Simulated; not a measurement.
# AlHO (singlet): wave-function methods side by side at distance Al1–H3 = 4.168 Å, 6-31G, part 2 of 2

Gaussian basis; 6-31G, core rule «outside noble gas», up to 6 orbitals frozen. Earlier steps stand in the parts before.

## 11. CASSCF and MRCISD+Q, 2 electrons in 2 orbitals

in.yaml

```yaml
crystal:
  periodic: [false, false, false]
  atoms:
    - {symbol: Al, position_ang: [0.000000, 0.000000, -0.858084]}
    - {symbol: O, position_ang: [0.000000, 0.000000, -2.451832]}
    - {symbol: H, position_ang: [0.000000, 0.000000, 3.309916]}
basis:
  gaussian: {orbitals: 6-31G}
correlation: {method: fic_mrcisd_q, electrons: outside_noble_gas, active_space: {window: {electrons: 2, orbitals: 2}}}
```

Command:

```
dft run in.yaml --threads 1 --pin off --events-out ev --progress --plain --max-ram 2393MiB
```

The log of the run, shortened:

```text
Functional definition: HF
  name "HF"
  cite "Fock, Z. Phys. 61, 126 (1930) doi:10.1007/BF01340294"
  parent pbe
[...]
249 factors; integrals over basis functions are off by at most 1.3e-4 eV
[...]
mean field -8626.48241458 eV, -317.0173814962 hartree, gradient 2.0e-6 eV, S^2 0.000000; 6 other end points of the search recorded, 0 dependent functions left out; unrestricted orbitals would lower it
reference -8626.48241458 eV, -317.0173814962 hartree; 11, 11 occupied and 13, 13 virtual orbitals, 249 factors
state -8630.85967857 eV, -317.1782429806 hartree
contracted CI cycle   1: correlation 0.00000000 eV, 0.0000000000 hartree, residual 1.59e1 eV
contracted CI cycle   2: correlation -3.14505940 eV, -0.1155788010 hartree, residual 2.50e0 eV
contracted CI cycle   3: correlation -3.29316468 eV, -0.1210215698 hartree, residual 9.40e-1 eV
contracted CI cycle   4: correlation -3.31053441 eV, -0.1216598956 hartree, residual 2.23e-1 eV
contracted CI cycle   5: correlation -3.31186882 eV, -0.1217089344 hartree, residual 6.97e-2 eV
contracted CI cycle   6: correlation -3.31197490 eV, -0.1217128327 hartree, residual 2.41e-2 eV
contracted CI cycle   7: correlation -3.31199186 eV, -0.1217134560 hartree, residual 1.01e-2 eV
contracted CI cycle   8: correlation -3.31199545 eV, -0.1217135877 hartree, residual 6.53e-3 eV
contracted CI cycle   9: correlation -3.31199695 eV, -0.1217136428 hartree, residual 3.76e-3 eV
contracted CI cycle  10: correlation -3.31199727 eV, -0.1217136549 hartree, residual 1.59e-3 eV
contracted CI cycle  11: correlation -3.31199733 eV, -0.1217136568 hartree, residual 4.67e-4 eV
state -8630.85967857 eV, -317.1782429806 hartree; corrected -8634.42016563 eV, -317.3090884667 hartree
Total energy: -8634.42016563 eV, -317.3090884667 hartree
```

Run time: 0.87 s. Hardware: 1 thread of Arm Neoverse V1, shared host.

From the report: 2 determinants; active occupations 1.00, 1.00.

## 12. CASSCF and NEVPT2, 2 electrons in 2 orbitals

in.yaml, as its differences from that of step 11:

```diff
@@ -8,2 +8,2 @@
   gaussian: {orbitals: 6-31G}
-correlation: {method: fic_mrcisd_q, electrons: outside_noble_gas, active_space: {window: {electrons: 2, orbitals: 2}}}
+correlation: {method: sc_nevpt2, electrons: outside_noble_gas, active_space: {window: {electrons: 2, orbitals: 2}}}
```

The command is unchanged.

The log of the run:

```text
Functional definition: HF
  name "HF"
  cite "Fock, Z. Phys. 61, 126 (1930) doi:10.1007/BF01340294"
  parent pbe
  exchange = exact_x
  correlation = 0
249 factors; integrals over basis functions are off by at most 1.3e-4 eV
mean field evaluation 1: about -8614.0120 eV, gradient 5.7e1 eV
mean field evaluation 2: about -8614.0189 eV, gradient 5.7e1 eV
mean field evaluation 4: about -8623.2991 eV, gradient 2.1e1 eV
mean field evaluation 8: about -8626.4726 eV, gradient 1.2e0 eV
mean field evaluation 16: about -8626.4824 eV, gradient 1.7e-6 eV
mean field evaluation 32: about -8602.2831 eV, gradient 5.8e1 eV
mean field evaluation 64: about -8621.2389 eV, gradient 1.2e1 eV
mean field -8626.48241458 eV, -317.0173814962 hartree, gradient 2.0e-6 eV, S^2 0.000000; 6 other end points of the search recorded, 0 dependent functions left out; unrestricted orbitals would lower it
reference -8626.48241458 eV, -317.0173814962 hartree; 11, 11 occupied and 13, 13 virtual orbitals, 249 factors
state -8630.85967857 eV, -317.1782429806 hartree
state -8630.85967857 eV, -317.1782429806 hartree; corrected -8633.88035683 eV, -317.2892508591 hartree
Total energy: -8633.88035683 eV, -317.2892508591 hartree
```

It took 0.69 s on 1 thread of Arm Neoverse V1, shared host.

From the report: 2 determinants; active occupations 1.00, 1.00.

## 13. CASSCF and MRCISD+Q, 10 electrons in 9 orbitals

in.yaml, as its differences from that of step 12:

```diff
@@ -8,2 +8,2 @@
   gaussian: {orbitals: 6-31G}
-correlation: {method: sc_nevpt2, electrons: outside_noble_gas, active_space: {window: {electrons: 2, orbitals: 2}}}
+correlation: {method: fic_mrcisd_q, electrons: outside_noble_gas, active_space: {window: {electrons: 10, orbitals: 9}, shells: [{species: Al, l: s, shell: 3}, {species: Al, l: p, shell: 3}, {species: H, l: s, shell: 1}, {species: O, l: s, shell: 2}, {species: O, l: p, shell: 2}]}}
```

The command is unchanged.

The log of the run, shortened:

```text
Functional definition: HF
  name "HF"
  cite "Fock, Z. Phys. 61, 126 (1930) doi:10.1007/BF01340294"
  parent pbe
[...]
440 factors; integrals over basis functions are off by at most 7.8e-8 eV
[...]
mean field -8626.48253006 eV, -317.0173857397 hartree, gradient 2.0e-6 eV, S^2 0.000000; 6 other end points of the search recorded, 0 dependent functions left out; unrestricted orbitals would lower it
reference -8626.48253006 eV, -317.0173857397 hartree; 11, 11 occupied and 13, 13 virtual orbitals, 440 factors
state -8633.90331495 eV, -317.2900945546 hartree
contracted CI cycle   1: correlation 0.00000000 eV, 0.0000000000 hartree, residual 1.10e1 eV
contracted CI cycle   2: correlation -1.47070113 eV, -0.0540472698 hartree, residual 2.59e0 eV
contracted CI cycle   3: correlation -1.56192212 eV, -0.0573995792 hartree, residual 7.83e-1 eV
contracted CI cycle   4: correlation -1.57048644 eV, -0.0577143122 hartree, residual 1.99e-1 eV
contracted CI cycle   5: correlation -1.57102804 eV, -0.0577342155 hartree, residual 5.15e-2 eV
contracted CI cycle   6: correlation -1.57106503 eV, -0.0577355749 hartree, residual 1.69e-2 eV
contracted CI cycle   7: correlation -1.57106911 eV, -0.0577357250 hartree, residual 5.35e-3 eV
contracted CI cycle   8: correlation -1.57106953 eV, -0.0577357404 hartree, residual 1.88e-3 eV
contracted CI cycle   9: correlation -1.57106958 eV, -0.0577357420 hartree, residual 6.01e-4 eV
state -8633.90331495 eV, -317.2900945546 hartree; corrected -8635.51802853 eV, -317.3494341841 hartree
Total energy: -8635.51802853 eV, -317.3494341841 hartree
Checks for a lower state left out: starts, orbital_swaps
```

Wall time 6 s (1 thread of Arm Neoverse V1, shared host); peak memory 0.31 GiB.

From the report: 4,076 determinants; active occupations 2.00, 1.95, 1.95, 1.95, 1.14, 0.87, 0.05, 0.05, 0.03.

## 14. CASSCF and NEVPT2, 10 electrons in 9 orbitals

in.yaml

```yaml
crystal:
  periodic: [false, false, false]
  atoms:
    - {symbol: Al, position_ang: [0.000000, 0.000000, -0.858084]}
    - {symbol: O, position_ang: [0.000000, 0.000000, -2.451832]}
    - {symbol: H, position_ang: [0.000000, 0.000000, 3.309916]}
basis:
  gaussian: {orbitals: 6-31G}
correlation: {method: sc_nevpt2, electrons: outside_noble_gas, active_space: {window: {electrons: 10, orbitals: 9}, shells: [{species: Al, l: s, shell: 3}, {species: Al, l: p, shell: 3}, {species: H, l: s, shell: 1}, {species: O, l: s, shell: 2}, {species: O, l: p, shell: 2}]}}
```

Same command.

The log of the run, shortened:

```text
Functional definition: HF
  name "HF"
  cite "Fock, Z. Phys. 61, 126 (1930) doi:10.1007/BF01340294"
  parent pbe
[...]
440 factors; integrals over basis functions are off by at most 7.8e-8 eV
[...]
mean field -8626.48253006 eV, -317.0173857397 hartree, gradient 2.0e-6 eV, S^2 0.000000; 6 other end points of the search recorded, 0 dependent functions left out; unrestricted orbitals would lower it
reference -8626.48253006 eV, -317.0173857397 hartree; 11, 11 occupied and 13, 13 virtual orbitals, 440 factors
state -8633.90331495 eV, -317.2900945546 hartree
state -8633.90331495 eV, -317.2900945546 hartree; corrected -8635.13650696 eV, -317.3354135251 hartree
Total energy: -8635.13650696 eV, -317.3354135251 hartree
Checks for a lower state left out: starts, orbital_swaps
```

Wall time 4.1 s (1 thread of Arm Neoverse V1, shared host).

From the report: 4,076 determinants; active occupations 2.00, 1.95, 1.95, 1.95, 1.14, 0.87, 0.05, 0.05, 0.03.

## 15. Full CI

in.yaml

```yaml
crystal:
  periodic: [false, false, false]
  atoms:
    - {symbol: Al, position_ang: [0.000000, 0.000000, -0.858084]}
    - {symbol: O, position_ang: [0.000000, 0.000000, -2.451832]}
    - {symbol: H, position_ang: [0.000000, 0.000000, 3.309916]}
basis:
  gaussian: {orbitals: 6-31G}
correlation: {method: fci, electrons: outside_noble_gas}
```

Same command.

The log of the run, shortened:

```text
Functional definition: HF
  name "HF"
  cite "Fock, Z. Phys. 61, 126 (1930) doi:10.1007/BF01340294"
  parent pbe
[...]
440 factors; integrals over basis functions are off by at most 7.8e-8 eV
[...]
mean field -8626.48253006 eV, -317.0173857397 hartree, gradient 2.0e-6 eV, S^2 0.000000; 6 other end points of the search recorded, 0 dependent functions left out; unrestricted orbitals would lower it
[...]
determinant -8626.48253006 eV, -317.0173857397 hartree, with singles and doubles -8634.17192080 eV, -317.2999656376 hartree
determinant -8625.09302343 eV, -316.9663223130 hartree, with singles and doubles -8633.60708249 eV, -317.2792082123 hartree
unrestricted determinant -8630.96526116 eV, -317.1821230692 hartree, S^2 1.1627
6 core orbitals not correlated: weight in the atoms' cores, before any rotation towards them, 1.000 or more for the frozen orbitals, at most 0.000 for the correlated occupied ones
reference -8626.48253006 eV, -317.0173857397 hartree; 5, 5 occupied and 13, 13 virtual orbitals, 440 factors
state -8635.64330088 eV, -317.3540378580 hartree
Total energy: -8635.64330088 eV, -317.3540378580 hartree
```

Run time: 3.1 min. Hardware: 1 thread of Arm Neoverse V1, shared host; peak memory 1.2 GiB.

From the report: 18,367,552 determinants, symmetry A1.

## 16. Natural occupations

Natural occupations of the FCI state about the gap (report; correlated orbitals 1 to 10): 1.986, 1.924, 1.924, 1.908, 1.140, 0.892, 0.077, 0.077, 0.032, 0.013. The count of effectively unpaired electrons, Σ n²(2 − n)², is 2.06; a single determinant of this spin has 0.

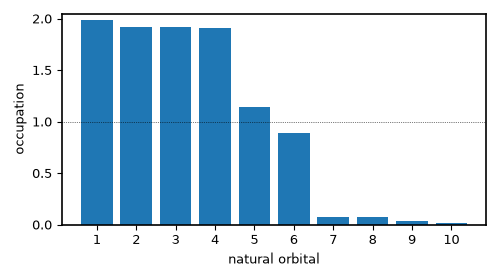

Natural occupations of the FCI state.

## 17. All levels against the top one

The yardstick is full CI for this spin, exact in this basis with these frozen cores. Rows without a time come out of other runs: HF, MP2 and CCSD of CCSD(T), CCSDT of CCSDT(Q), CASSCF and MRCISD of the multireference runs.

Differences are taken before rounding.

| method | energy from the lowest RHF (meV) | from FCI (meV) | time |
| --- | --- | --- | --- |
| RHF | 0.0 | +9160.9 |  |
| RMP2 | -7506.3 | +1654.5 |  |
| UMP2 | -7928.3 | +1232.6 |  |
| CISD | -6867.0 | +2293.9 | 0.69 s |
| RCCSD | -8299.4 | +861.5 |  |
| UCCSD | -8904.1 | +256.8 |  |
| RCCSD(T) | -9354.7 | -193.8 | 1.2 s |
| UCCSD(T) | -9034.7 | +126.2 | 3 s |
| BCCD(T) | -9393.1 | -232.2 | 1.3 s |
| RCCSDT | -9066.1 | +94.8 |  |
| UCCSDT | -9123.4 | +37.5 |  |
| CISDTQ | -8907.0 | +253.9 | 4 s |
| RCCSDT(Q) | -9298.0 | -137.1 | 2.7 s |
| UCCSDT(Q) | -9185.5 | -24.6 | 8 s |
| RCCSDTQ | -9166.4 | -5.5 | 19 s |
| CASSCF pair | -4377.3 | +4783.6 |  |
| NEVPT2 pair | -7397.9 | +1762.9 | 0.69 s |
| MRCISD pair | -7689.3 | +1471.6 |  |
| MRCISD+Q pair | -7937.8 | +1223.1 | 0.87 s |
| CASSCF valence | -7420.9 | +1740.0 |  |
| NEVPT2 valence | -8654.1 | +506.8 | 4.1 s |
| MRCISD valence | -8992.0 | +168.9 |  |
| MRCISD+Q valence | -9035.6 | +125.3 | 6 s |
| FCI | -9160.9 | 0 | 3.1 min |

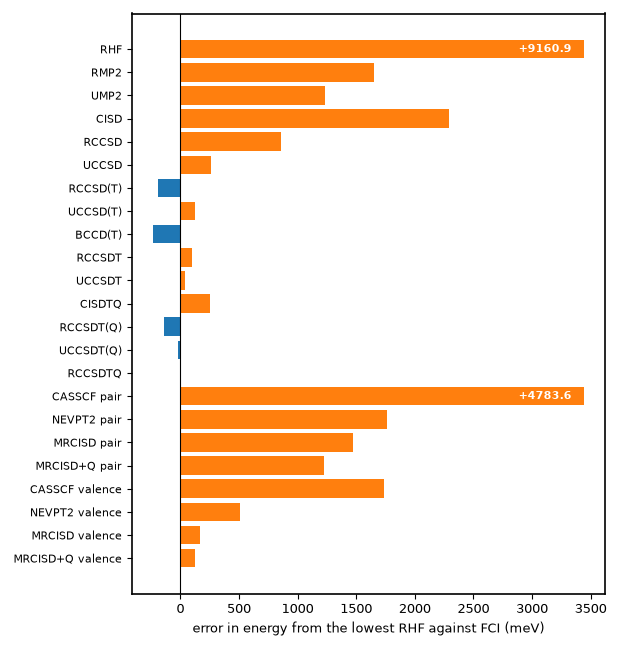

Deviations from FCI, method by method. Bars with a number in them are cut short.

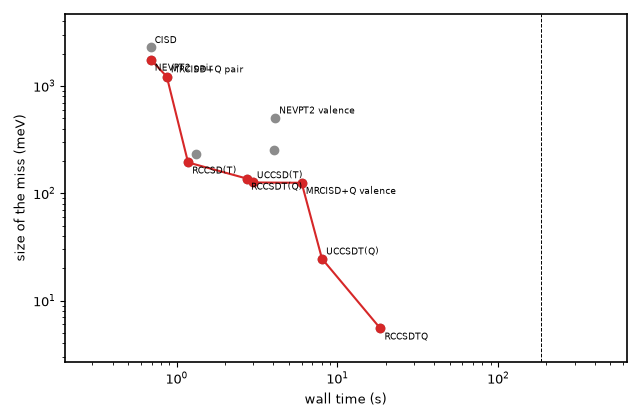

Miss against cost. Red marks the levels that no quicker level drawn beats (of those quicker than the yardstick), and the dashed line is the time of FCI. Only those levels and the largest misses are named. Times are from a shared host.

Left out of the table: UHF (another determinant or state than the rows shown).

The program flags RCCSD(T), BCCD(T), RCCSDT(Q), RCCSDTQ as in doubt (see the logs), so those rows may rest on another solution; read them beside their warnings.

## 18. Results

What follows sums up all 2 parts.

| quantity | value |
| --- | --- |
| FCI below the RHF energy | -9.1609 eV |
| RMP2 from FCI | +1654.5 meV |
| UMP2 from FCI | +1232.6 meV |
| RCCSD from FCI | +861.5 meV |
| RCCSD(T) from FCI | -193.8 meV |
| UCCSD(T) from FCI | +126.2 meV |
| RCCSDT(Q) from FCI | -137.1 meV |
| UCCSDT(Q) from FCI | -24.6 meV |
| NEVPT2 pair from FCI | +1762.9 meV |
| MRCISD+Q pair from FCI | +1223.1 meV |
| NEVPT2 valence from FCI | +506.8 meV |
| levels within 1 kcal/mol (43 meV) | UCCSDT, UCCSDT(Q), RCCSDTQ |
| T1 diagnostic | 0.055 |
| effectively unpaired electrons | 2.06 |

RCCSD(T) lands -193.8 meV from the yardstick (2.1 % of the correlation energy). CCSD(T) misses by -193.8 meV on the restricted determinant and by +126.2 meV on the unrestricted one; the two need not hold the same state or core. RCCSD(T), BCCD(T), RCCSDT(Q), UCCSDT(Q), RCCSDTQ fall below full CI: unrestricted runs freeze a spin-polarised core, another one than full CI's, and coupled cluster isn't variational. With 2.1 effectively unpaired electrons against 0 the state is strongly multireference. Of the multireference levels listed MRCISD+Q valence comes nearest in total energy (+125.3 meV), which doesn't show that its space is the better one. Coupled cluster took another determinant than the lowest Hartree-Fock one. These misses are within one basis, not against nature.

For cost: RCCSDTQ gets within 5.5 meV in 19 s, where FCI took 3.1 min; the quickest level in the cost chart, NEVPT2 pair, takes 0.69 s and misses by 1762.9 meV.
